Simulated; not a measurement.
Single-point calculation, with input and output: P

P (R-3m, 2 atoms in the cell), computed with DFT r2SCAN+D3(BJ), scalar-relativistic, plane waves, PAW, no spin polarisation.

The structure derives from a Materials Project entry. Figures and captions count atoms from 1; the log counts them from 0 in places.

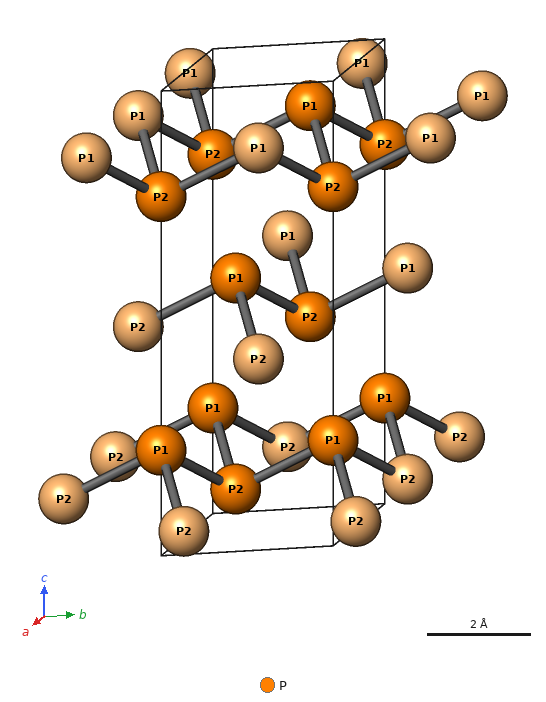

*The structure (ball-and-stick view of the cell 3 times as large as that of the calculation, set on its symmetry axes, seen slightly off an axis; neighbours outside the cell are drawn fainter; atoms are numbered from 1 in the order of the input).*

Near neighbours in the crystal (not all of them lie inside the picture): P has 3 P at 2.29 Å.

### The input
```yaml
crystal:
  lattice:
    - [1.725725178, 0.9963478961, 3.1296800121]
    - [-1.725725178, 0.9963478961, 3.1296800121]
    - [0.0, -1.9926957921, 3.1296800121]
  atoms:
    - { symbol: P, position: [0.22708025, 0.22708025, 0.22708025] }
    - { symbol: P, position: [0.77291975, 0.77291975, 0.77291975] }
basis:
  ecutwfc: 500
kpoints:
  mp_grid: { grid: [6, 6, 6] }
hamiltonian:
  xc: r2scan
  dispersion: d3bj
scf:
  occupations: { method: gaussian, width: 0.1 }
output:
  forces: true
  stress: true
  eigenvalues: true
```

Run as:
```bash
dft run input.yaml --threads 1 --pin off --max-ram 2560MiB --backend cpu --events-out ev --progress --plain --runs-dir out
```

### Log
```
Warning: the engine holds no damping parameters fitted to this dispersion correction and functional, so the run takes those fitted to r2scan beside the three-body term, which d3bj leaves out (hamiltonian.dispersion, under Limitations)
Engine: dft, aarch64-unknown-linux-gnu
Pseudopotentials: kind: paw
Pseudopotential: P, paw, valence charge 5, recommended cutoff 500 eV (meta_gga), P.paw
Functional definition: r2SCAN
  parameter k0 = 0.174
  parameter k1 = 0.065
  parameter a1 = 4.9479
  exchange = r2scan_x(k0 = k0, k1 = k1, a1 = a1)
  correlation = r2scan_c
Crystal: 2 atoms, lattice volume = 32.287 Å³
Basis set: ecut = 500 eV, 821 PW (Γ), exchange–correlation on 120×120×120 points (64 copies of the dense FFT grid, shifted against one another)
Bands: 9, of which v1, the nominal top of the filled ones, is band 5 counted from 1 (4 counted from 0)
Symmetry: 12 space group operations
Space group: R-3m (ITA 166), of the structure as read, at distance tolerance 3.2e-5 Å
k-points: 32 of 216
Non-local potential: P, projectors of the file, l = 0: 2, l = 1: 2, l = 2: 2
PAW form: soft (Blöchl's): semilocal exchange-correlation on the pseudo side does not see the compensation charge
PAW frozen core: P, regenerated for the run's functional (the file was generated under x = pbe(κ = 0.804, μ = 0.2195149727645171), c = pbe(β = 0.06672455060314922))
PAW one-centre angular grid: P, 302 points (default); XC on 160 Gauss nodes
Initial density: superposition of atomic densities (neutral atoms: chi_scale 0, normalization atom), corrected by the library's trained network
Initial wavefunctions: pseudopotential atomic-orbital guess
Functional: x = r2scan, c = r2scan; τ floored in thin density (d = 2e-4 eV/Å³)
SCF iter   1: F=—  HF=-1518.558333 eV  |F-HF|=—  |Δ(HF+E_count)|=         —  Δρ=4.58e-3  dr2=4.16e-3  dr2_τ=1.13e-2  ethr=1.77e-3  ⟨swp⟩=6.5  Hψ=2520  notcnv=0
preconditioner: auto → none  [metal: Δε(μ)=0.098 eV  Ē_g=11.558 eV  σ=0.100 eV  W_gap=0.50  n_scr=8 (ndim 8)  ℏωp=20.7 eV  f_vac=0.000  D(μ)=0.37/eV (n_scr^D=0)  sad-step TF]
SCF iter   2: F=—  HF=-1518.586284 eV  |F-HF|=—  |Δ(HF+E_count)|=   2.80e-2  Δρ=3.21e-3  dr2=2.03e-3  dr2_τ=4.85e-5  ethr=4.16e-5  ⟨swp⟩=2.0  Hψ=832  notcnv=0
SCF iter   3: F=—  HF=-1518.586790 eV  |F-HF|=—  |Δ(HF+E_count)|=   5.05e-4  Δρ=5.90e-4  dr2=1.21e-4  dr2_τ=7.05e-6  ethr=2.03e-5  ⟨swp⟩=2.0  Hψ=435  notcnv=0
SCF iter   4: F=—  HF=-1518.586792 eV  |F-HF|=—  |Δ(HF+E_count)|=   2.79e-6  Δρ=3.18e-4  dr2=2.53e-5  dr2_τ=2.49e-6  ethr=1.21e-6  ⟨swp⟩=2.1  Hψ=405  notcnv=0
SCF iter   5: F=—  HF=-1518.586801 eV  |F-HF|=—  |Δ(HF+E_count)|=   8.48e-6  Δρ=8.35e-5  dr2=1.86e-6  dr2_τ=3.55e-8  ethr=2.53e-7  ⟨swp⟩=2.2  Hψ=433  notcnv=0
SCF iter   6: F=—  HF=-1518.586801 eV  |F-HF|=—  |Δ(HF+E_count)|=   5.31e-7  Δρ=3.49e-5  dr2=3.30e-7  dr2_τ=5.11e-9  ethr=1.86e-8  ⟨swp⟩=1.8  Hψ=343  notcnv=0
SCF iter   7: F=-1518.586802 eV  HF=-1518.586802 eV  |F-HF|=4.87e-9  |Δ(HF+E_count)|=   1.16e-7  Δρ=7.10e-6  dr2=1.33e-8  dr2_τ=2.20e-10  ethr=1.00e-9  ⟨swp⟩=6.7  Hψ=1588  notcnv=0
SCF 1 converged in 7 iterations: F = -1518.586802 eV  dr2 = 1.33e-8
  greatest PAW one-centre occupation: 0.809 electrons in one spin orbital (limit 2), on the P atom at site 1 (counted from 0), in its partial waves of l = 0
```

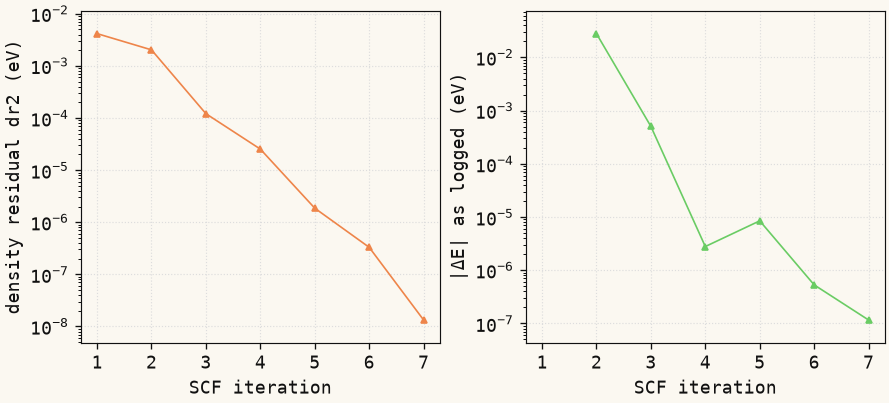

*Convergence of the self-consistent field: density residual dr2 and size of the energy change against the SCF iteration.*

The residual falls at every step.

```
SCF converged after 7 iterations
Free energy (F): -1518.586802 eV
Harris-Foulkes:  -1518.586802 eV  (|F-HF|=4.87e-9)
Internal energy: -1518.584685 eV  (E = F + TS)
E sigma→0 (E₀):  -1518.585743 eV
Entropy (-TS):   -0.002117 eV (-1.058 meV/atom)
Fermi energy:    10.525023 eV
--- Per-component energies (eV) ---
  E_band       = 25.941828
  E_kinetic    = 140.628876
  E_local      = -74.016094  (includes V_loc(G=0)·N_el)
  E_nonlocal   = 66.200033
  E_hartree    = 16.794060
  E_xc         = -117.005843
  E_vxc        = -130.932994  (∫ρ·V_xc dr)
  E_paw        = -1151.411064  (= ΣΔE_a)
  E_vpaw       = -15.610516  (= ΣTr[D̂ρ^β])
  E_aug_tail   = 0.000001  (compensation charges beyond the density's cutoff)
  E_vtau       = 6.085079  (kinetic-family band-sum trace: ∫τ·v_τ [+ j·A + Jᵃ·Aᵃ] dr)
  E_ewald      = -399.184103
  E_disp       = -0.408867  (pairwise vdW)
  E_core_change = -0.181684  (= ΣΔE_core)
  E_smearing   = -0.002117  (= −TS)
  E_closure    = 0.000000  (closes the sum)
  Σ components = -1518.586802   (vs F -1518.586802, Δ=0.00e0)
--- Forces (eV/Å), atoms counted from 1 ---
  atom   1  P     -0.00000000    -0.00000000    -0.19794172
  atom   2  P     -0.00000000     0.00000000     0.19794172
  max |Σ_I F_I| component: 3.70e-17 eV/Å
--- Stress (GPa, compression-positive) ---
       -1.593549      -0.000000       0.000000
        0.000000      -1.593549      -0.000000
       -0.000000      -0.000000      -1.928504
  P = ⅓ Tr σ = -1.7052 GPa (-17.052 kbar)
--- Band table (eV; the first three rows and the last of 32) ---
  k-point 0: bands = ["-7.1455", "6.6033", "6.8302", "7.0934", "7.0934", "11.7418", "13.0281", "13.0281", "16.3560"]
  k-point 1: bands = ["-6.6742", "3.7162", "6.6369", "6.7753", "8.4205", "12.1184", "12.6485", "13.0237", "15.0741"]
  k-point 2: bands = ["-5.2885", "0.2243", "6.2972", "6.5162", "9.2088", "10.9205", "11.3432", "11.3475", "17.1972"]
  k-point 31: bands = ["-5.1106", "-1.2226", "7.2047", "7.2047", "10.0766", "10.0766", "10.6098", "12.7746", "19.6878"]
```

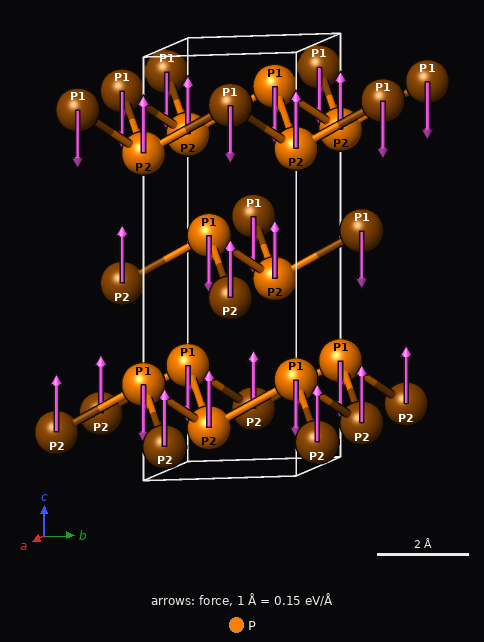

*Forces on the atoms as pink arrows (ball-and-stick view of the cell 3 times as large as that of the calculation, set on its symmetry axes, seen slightly off an axis; neighbours outside the cell are drawn fainter; atoms are numbered from 1 in the order of the input).*

The largest act on P1, P2 (0.20 eV/Å). The geometry is not a stationary point of this energy.

### Summary

```json
{"quantity": "outcome", "value": "converged"}
{"quantity": "space group (tolerance 0.01 Å)", "value": "R-3m (166)"}
{"quantity": "electrons treated", "value": "10"}
{"quantity": "free energy", "value": "−1518.5868 eV"}
{"quantity": "Fermi energy", "value": "10.525 eV"}
{"quantity": "gap on the k-point mesh", "value": "none (metallic)"}
{"quantity": "pressure", "value": "−1.71 GPa"}
{"quantity": "largest force (length of the vector)", "value": "0.198 eV/Å"}
{"quantity": "hardware", "value": "1 thread of Arm Neoverse N1, 98 GiB of memory available, shared host"}
{"quantity": "wall time", "value": "4.3 s"}
{"quantity": "peak memory", "value": "0.37 GiB"}
```

Notes on the run: the dispersion correction has no parameters fitted for this combination and takes those fitted for r2SCAN with other terms.
